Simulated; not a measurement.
# C₄H₂F₂Ge: one molecule under many settings, part 2 of 2

Gaussian basis; the settings change from run to run. The steps go on from the part before.

## Step 7: revPBE0/def2-mTZVP

This run has charge +1, multiplicity 2, density fitting with cc-pVTZ-jkfit, D3(BJ) with three-body dispersion, high accuracy.

in.yaml reads:

```yaml
crystal:
  periodic: [false, false, false]
  atoms:
    - {symbol: C, position_ang: [0.431120, -2.675429, -0.155044]}
    - {symbol: C, position_ang: [0.331396, -1.504639, -0.412069]}
    - {symbol: Ge, position_ang: [0.170585, 0.323646, -0.779526]}
    - {symbol: F, position_ang: [-0.933455, 0.538371, -2.074124]}
    - {symbol: F, position_ang: [1.669656, 0.907823, -1.373269]}
    - {symbol: C, position_ang: [-0.368619, 1.385642, 0.664403]}
    - {symbol: C, position_ang: [-0.713478, 2.049931, 1.605972]}
    - {symbol: H, position_ang: [0.520580, -3.714499, 0.068433]}
    - {symbol: H, position_ang: [-1.019384, 2.642853, 2.438124]}
basis:
  gaussian: {orbitals: def2-mTZVP, fitting: {mean_field: cc-pVTZ-jkfit}}
total_charge: 1
magnetization: {spin_polarized: true, initial_magnetization: 1}
hamiltonian: {xc: {name: revPBE0}, dispersion: d3bjatm}
accuracy: high
output: {forces: true}
```

The run is started by

```
$ dft run in.yaml --threads 4 --pin off --events-out ev --progress --plain --max-ram 11315MiB
```

What it wrote (excerpt; [...] marks lines left out):

```text
Functional definition: revPBE0
  name "revPBE0"
  cite "Zhang & Yang, Phys. Rev. Lett. 80, 890 (1998) doi:10.1103/PhysRevLett.80.890"
  cite "Adamo & Barone, J. Chem. Phys. 110, 6158 (1999) doi:10.1063/1.478522"
  cite "Perdew, Burke & Ernzerhof, Phys. Rev. Lett. 77, 3865 (1996) doi:10.1103/PhysRevLett.77.3865"
[...]
741 factors; integrals over basis functions are off by at most 2.0e-1 eV
[...]
mean field -66114.57631914 eV, -2429.6658656591 hartree, gradient 1.9e-8 eV, S^2 0.757428; 4 other end points of the search recorded, 0 dependent functions left out
[...]
reference -66114.57632281 eV, -2429.6658657939 hartree; 38, 37 occupied and 118, 119 virtual orbitals, 741 factors
Total energy: -66114.98787064 eV, -2429.6809898976 hartree
Atom 0 at     0.431120    -2.675429    -0.155044 Å, force     0.178149    -2.314301     0.573495 eV/Å
Atom 1 at     0.331396    -1.504639    -0.412069 Å, force    -0.260904     2.031590    -0.111823 eV/Å
Atom 2 at     0.170585     0.323646    -0.779526 Å, force     0.413125     0.842863    -1.993308 eV/Å
Atom 3 at    -0.933455     0.538371    -2.074124 Å, force     0.091998    -0.149946     0.462355 eV/Å
Atom 4 at     1.669656     0.907823    -1.373269 Å, force    -0.264842    -0.200574     0.366249 eV/Å
Atom 5 at    -0.368619     1.385642     0.664403 Å, force     0.569610    -1.397061    -1.389795 eV/Å
Atom 6 at    -0.713478     2.049931     1.605972 Å, force    -0.689009     1.265603     1.908118 eV/Å
Atom 7 at     0.520580    -3.714499     0.068433 Å, force     0.039135    -0.279248     0.002765 eV/Å
Atom 8 at    -1.019384     2.642853     2.438124 Å, force    -0.077263     0.201074     0.181944 eV/Å
Dipole moment:    -0.316795    -0.645768     1.527072 e Å
```

Run time: 11 s. Hardware: 4 threads of AMD EPYC 9R14, shared host; peak memory 0.58 GiB.

Largest force 2.391 eV/Å, ⟨S²⟩ 0.757.

## Step 8: r2SCANh/def2-mTZVPP

This run has multiplicity 3, D4 dispersion.

Edit in.yaml of step 7 so:

```diff
@@ -13,7 +13,5 @@
 basis:
-  gaussian: {orbitals: def2-mTZVP, fitting: {mean_field: cc-pVTZ-jkfit}}
-total_charge: 1
-magnetization: {spin_polarized: true, initial_magnetization: 1}
-hamiltonian: {xc: {name: revPBE0}, dispersion: d3bjatm}
-accuracy: high
+  gaussian: {orbitals: def2-mTZVPP}
+magnetization: {spin_polarized: true, initial_magnetization: 2}
+hamiltonian: {xc: {name: r2SCANh}, dispersion: d4}
 output: {forces: true}
```

Launched as before.

What it wrote (excerpt; [...] marks lines left out):

```text
Functional definition: r2SCANh
  name "r2SCANh"
  cite "Bursch, Neugebauer, Ehlert & Grimme, J. Chem. Phys. 156, 134105 (2022) doi:10.1063/5.0086040"
  cite "Furness, Kaplan, Ning, Perdew & Sun, J. Phys. Chem. Lett. 11, 8208 (2020) doi:10.1021/acs.jpclett.0c02405"
  cite "Furness, Kaplan, Ning, Perdew & Sun, J. Phys. Chem. Lett. 11, 9248 (2020) doi:10.1021/acs.jpclett.0c03077"
  parent r2scan
[...]
1554 factors; integrals over basis functions are off by at most 7.3e-4 eV
[...]
mean field -66123.71541670 eV, -2430.0017212995 hartree, gradient 1.7e-6 eV, S^2 2.009092; 2 other end points of the search recorded, 0 dependent functions left out
[...]
reference -66123.71542866 eV, -2430.0017217390 hartree; 39, 37 occupied and 131, 133 virtual orbitals, 1554 factors
Total energy: -66123.77452411 eV, -2430.0038934568 hartree
Atom 0 at     0.431120    -2.675429    -0.155044 Å, force     0.035693    -0.405300     0.081357 eV/Å
Atom 1 at     0.331396    -1.504639    -0.412069 Å, force    -0.074251     0.409587     0.055661 eV/Å
Atom 2 at     0.170585     0.323646    -0.779526 Å, force    -0.207733    -0.128443     0.859730 eV/Å
Atom 3 at    -0.933455     0.538371    -2.074124 Å, force    -0.070330     0.141006    -0.450758 eV/Å
Atom 4 at     1.669656     0.907823    -1.373269 Å, force     0.245961     0.186462    -0.370088 eV/Å
Atom 5 at    -0.368619     1.385642     0.664403 Å, force     3.243643    -6.484672    -8.759262 eV/Å
Atom 6 at    -0.713478     2.049931     1.605972 Å, force    -3.223417     6.283196     8.771032 eV/Å
Atom 7 at     0.520580    -3.714499     0.068433 Å, force    -0.005928     0.106515    -0.035545 eV/Å
Atom 8 at    -1.019384     2.642853     2.438124 Å, force     0.056364    -0.108350    -0.152125 eV/Å
Dipole moment:    -0.195986    -0.096938     0.783739 e Å
```

Run time: 24 s. Hardware: 4 threads of AMD EPYC 9R14, shared host; peak memory 0.87 GiB.

Largest force 11.371 eV/Å, dipole 3.91 D, ⟨S²⟩ 2.009.

## Step 9: B2GP-PLYP/x2c-TZVPPall

Edit in.yaml of step 8 so:

```diff
@@ -13,5 +13,4 @@
 basis:
-  gaussian: {orbitals: def2-mTZVPP}
-magnetization: {spin_polarized: true, initial_magnetization: 2}
-hamiltonian: {xc: {name: r2SCANh}, dispersion: d4}
+  gaussian: {orbitals: x2c-TZVPPall}
+hamiltonian: {xc: {name: B2GP-PLYP}}
 output: {forces: true}
```

Launched as before.

What it wrote (excerpt; [...] marks lines left out):

```text
Functional definition: B2GP-PLYP
  name "B2GP-PLYP"
  cite "Karton, Tarnopolsky, Lamère, Schatz & Martin, J. Phys. Chem. A 112, 12868 (2008) doi:10.1021/jp801805p"
  cite "Becke, Phys. Rev. A 38, 3098 (1988) doi:10.1103/PhysRevA.38.3098"
  cite "Lee, Yang & Parr, Phys. Rev. B 37, 785 (1988) doi:10.1103/PhysRevB.37.785"
[...]
1671 factors; integrals over basis functions are off by at most 9.0e-4 eV
[...]
mean field -66696.97299585 eV, -2451.0685487654 hartree, gradient 6.0e-6 eV, S^2 0.000000; 0 other end points of the search recorded, 0 dependent functions left out
15 core orbitals not correlated: weight in the atoms' cores, before any rotation towards them, 1.000 or more for the frozen orbitals, at most 0.000 for the correlated occupied ones
reference -66696.97312454 eV, -2451.0685534947 hartree; 23, 23 occupied and 224, 224 virtual orbitals, 1671 factors
second order -42.06594320 eV of doubles, -0.00000000 eV of singles
[...]
Total energy: -66712.11686409 eV, -2451.6250756584 hartree
Relativity: scalar
Atom 0 at     0.431120    -2.675429    -0.155044 Å, force     0.056363    -0.677965     0.149138 eV/Å
Atom 1 at     0.331396    -1.504639    -0.412069 Å, force    -0.048124     0.627033    -0.146566 eV/Å
Atom 2 at     0.170585     0.323646    -0.779526 Å, force    -0.034056    -0.064990     0.153060 eV/Å
Atom 3 at    -0.933455     0.538371    -2.074124 Å, force     0.019811    -0.000124     0.013277 eV/Å
Atom 4 at     1.669656     0.907823    -1.373269 Å, force    -0.022956    -0.006149     0.001619 eV/Å
Atom 5 at    -0.368619     1.385642     0.664403 Å, force     0.188195    -0.349112    -0.509444 eV/Å
Atom 6 at    -0.713478     2.049931     1.605972 Å, force    -0.200916     0.384314     0.544855 eV/Å
Atom 7 at     0.520580    -3.714499     0.068433 Å, force    -0.017237     0.200644    -0.044289 eV/Å
Atom 8 at    -1.019384     2.642853     2.438124 Å, force     0.058920    -0.113651    -0.161650 eV/Å
Dipole moment:    -0.135568    -0.276820     0.654658 e Å
```

Wall time 14 s (4 threads of AMD EPYC 9R14, shared host); peak memory 0.94 GiB.

Largest force 0.696 eV/Å, dipole 3.48 D.

## Step 10: SVWN5/def2-mTZVPP

This run has multiplicity 3.

Edit in.yaml of step 9 so:

```diff
@@ -13,4 +13,4 @@
 basis:
-  gaussian: {orbitals: x2c-TZVPPall}
-hamiltonian: {xc: {name: B2GP-PLYP}}
-output: {forces: true}
+  gaussian: {orbitals: def2-mTZVPP}
+magnetization: {spin_polarized: true, initial_magnetization: 2}
+hamiltonian: {xc: {name: SVWN5}}
```

Same command.

What it wrote (excerpt; [...] marks lines left out):

```text
Functional definition: SVWN5
  name "SVWN5"
  cite "Dirac, Proc. Camb. Phil. Soc. 26, 376 (1930) doi:10.1017/S0305004100016108"
  cite "Slater, Phys. Rev. 81, 385 (1951) doi:10.1103/PhysRev.81.385"
  cite "Vosko, Wilk & Nusair, Can. J. Phys. 58, 1200 (1980) doi:10.1139/p80-159"
[...]
1499 factors; their error is unknown
[...]
mean field -65970.71458138 eV, -2424.3790443092 hartree, gradient 4.3e-6 eV, S^2 2.001798; 10 other end points of the search recorded, 0 dependent functions left out
reference -65970.71461780 eV, -2424.3790456479 hartree; 39, 37 occupied and 131, 133 virtual orbitals, 1499 factors
Total energy: -65970.71461780 eV, -2424.3790456479 hartree
```

Wall time 17 s (4 threads of AMD EPYC 9R14, shared host); peak memory 0.54 GiB.

⟨S²⟩ 2.002.

## Step 11: The runs in one table

```
                 level  charge  multiplicity  geometry  functions  energy (eV)     time
     BLYP/x2c-TZVPPall       0             1    scaled        262   -66734.941    2.2 s
    revPBE/aug-cc-pVDZ       0             1   relaxed        192   -66123.926    1.2 s
    revPBE0/cc-pVTZ-DK       0             1   relaxed        251   -66725.633      6 s
      BCCD(T)/def2-SVP       0             1    shaken        126   -66050.059    7.5 s
     wPBEh/aug-cc-pVDZ      -1             2   relaxed        192   -66114.158  3.3 min
    revPBE0/def2-mTZVP       1             2   relaxed        156   -66114.988     11 s
   r2SCANh/def2-mTZVPP       0             3   relaxed        170   -66123.775     24 s
B2GP-PLYP/x2c-TZVPPall       0             1   relaxed        262   -66712.117     14 s
     SVWN5/def2-mTZVPP       0             3   relaxed        170   -65970.715     17 s
```

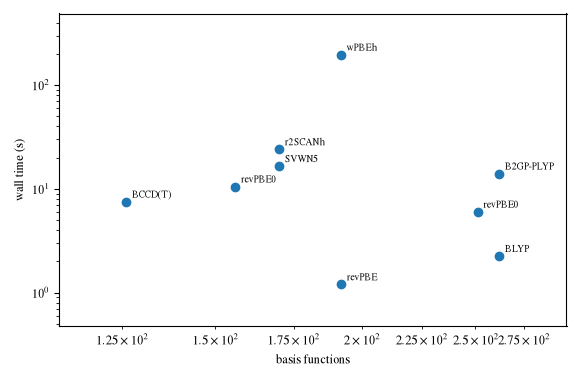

Wall time against the number of basis functions (shared host).

## Step 12: Results

This closing draws on all 2 parts.

| quantity | value |
| --- | --- |
| runs | 9 |
| quickest | revPBE/aug-cc-pVDZ, 1.2 s |
| slowest | wPBEh/aug-cc-pVDZ, 3.3 min |
| spread of total energies, same state and geometry | 601.7 eV |
| dipole, same state and geometry | 3.39 to 3.48 D |

What this shows: Run time spans a factor of 163, from revPBE/aug-cc-pVDZ to wPBEh/aug-cc-pVDZ. The jobs differ in tasks and options as well as level. The totals spread over 602 eV; they can't be compared across methods or bases. Some of these runs are scalar-relativistic and others not, which shifts the totals of all-electron atoms past neon by several eV an atom and more; core potentials, where a basis has them, take the core out of the total altogether. At the PBE0-D4/def2-TZVP geometry and in the same state, the sound runs without point charges leave forces up to 0.70 eV/Å (B2GP-PLYP/x2c-TZVPPall), against 4.8 eV/Å where the atoms were moved.
